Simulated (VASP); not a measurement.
# The band structure of CaF₂ by LDA, PBE and r²SCAN

CaF₂, cubic, space group Fm3̄m (No. 225), a = 5.451 Å. The same cell and path were run with LDA, PBE and r²SCAN in VASP. Each set has its zero at its own valence-band top.

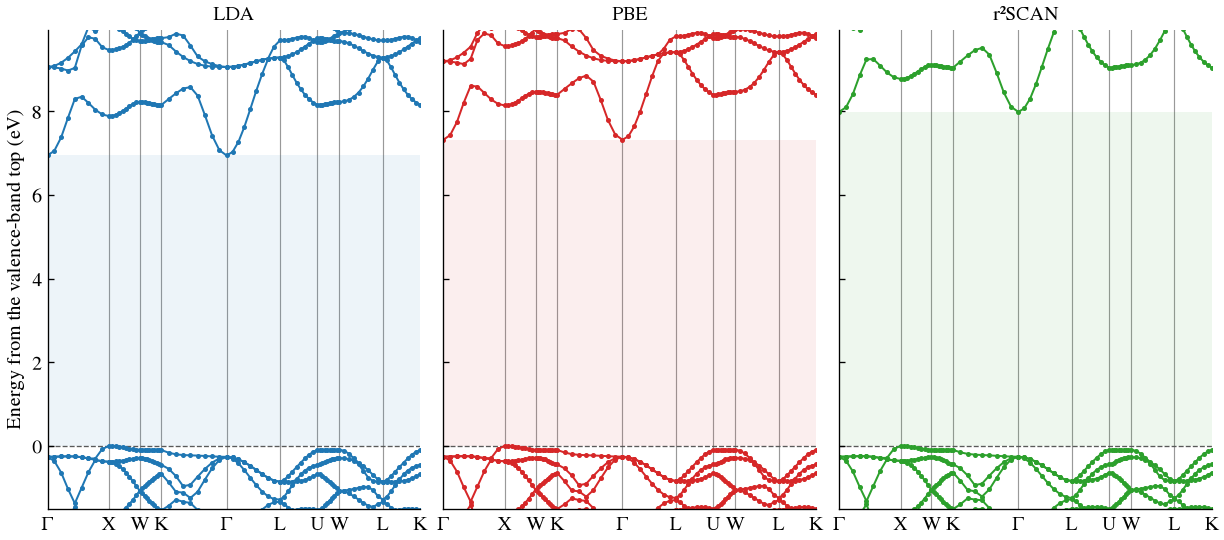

| functional | gap on the path (eV) | smallest vertical gap (eV) | valence top | conduction bottom |
| --- | --- | --- | --- | --- |
| LDA | 6.94 | 7.21 | X | Γ |
| PBE | 7.32 | 7.58 | X | Γ |
| r²SCAN | 7.99 | 8.24 | X | Γ |

r²SCAN gives the widest gap on this path, 7.99 eV, and LDA the narrowest, 6.94 eV: 1.05 eV apart. Both band edges stay at the same points.

Unless a measurement is named, the values are calculated.

What the underlying runs cost (VASP, SCF and bands, CaF2, 3 atoms, k-mesh 8×8×8, cutoff 460 eV), all on 4 MPI ranks of AMD EPYC 7R13 (Zen 3), shared host:

| level | wall time |
| --- | --- |
| LDA | 16 s |
| PBE | 18 s |
| r2SCAN | 67 s |
